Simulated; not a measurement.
# Zone-centre vibrations of AgI

AgI, cubic, space group F4̄3m (No. 216), a = 6.348 Å. Zone-centre modes computed with LDA by linear response (a plane-wave cutoff of 420 eV and 8 × 8 × 8 k-points), at the computed lattice constants. Each line is drawn with a width of 4 cm⁻¹, chosen for the plot; the lines are those of transverse modes, and the longitudinal ones of polar modes lie higher.

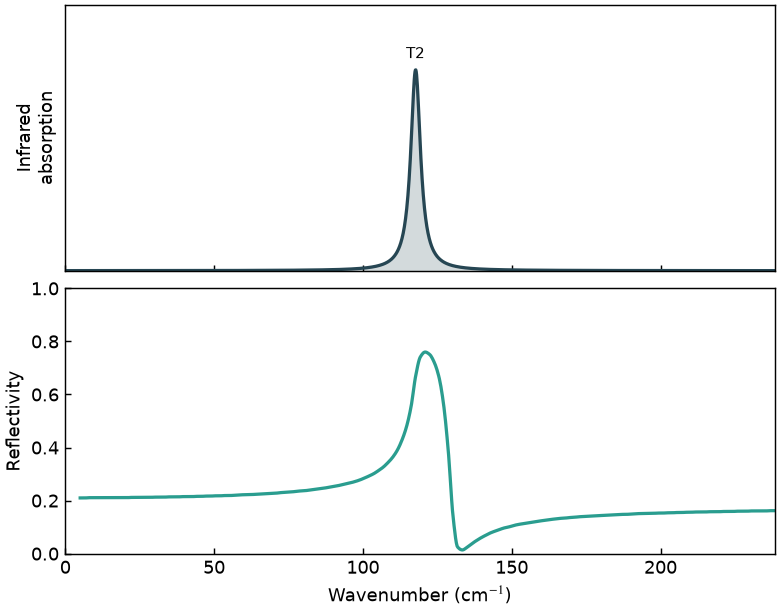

With two atoms in the primitive cell there are 3 optical modes. The two transverse ones lie at 117.7 cm⁻¹; the longitudinal one is lifted by its electric field. The vibrations raise the dielectric constant from 5.93 (electrons alone) to 7.26. By the Lyddane–Sachs–Teller relation the longitudinal partner of the single infrared mode then lies at 130 cm⁻¹. The reflectivity treats each mode as an oscillator whose damping is assumed to be 2 % of its frequency.

Measured cost: 57 s on 2 threads of Arm Neoverse V2, shared host (DFPT phonons, LDA, AgI, 2 atoms, k-mesh 8×8×8, cutoff 420 eV).
